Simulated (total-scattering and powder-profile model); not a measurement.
# Preferred orientation in the powder pattern of Cs₂Co₃S₄

Cs₂Co₃S₄ in the orthorhombic space group Ibam; a = 5.712 Å, b = 11.231 Å and c = 13.879 Å. The lines were simulated for Cu Kα₁ radiation, once for crystallites that point in all directions alike and once for a sample with a preferred orientation. Lines that stand closer than their width are drawn as one, and each pattern is scaled to its own strongest.

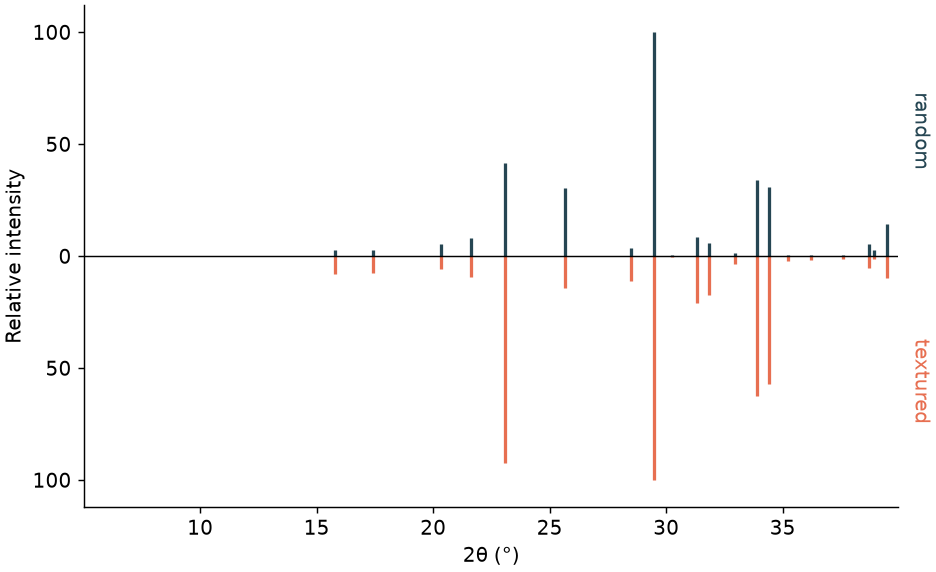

(121) at 23.1° changes most, from 42 % to 92 % of the strongest peak. The texture follows the March–Dollase function with parameter 1.5, over 1: crystallites lie mostly with (001) planes standing on the sample's surface, as needles do, and reflections of planes near to (001) lose.
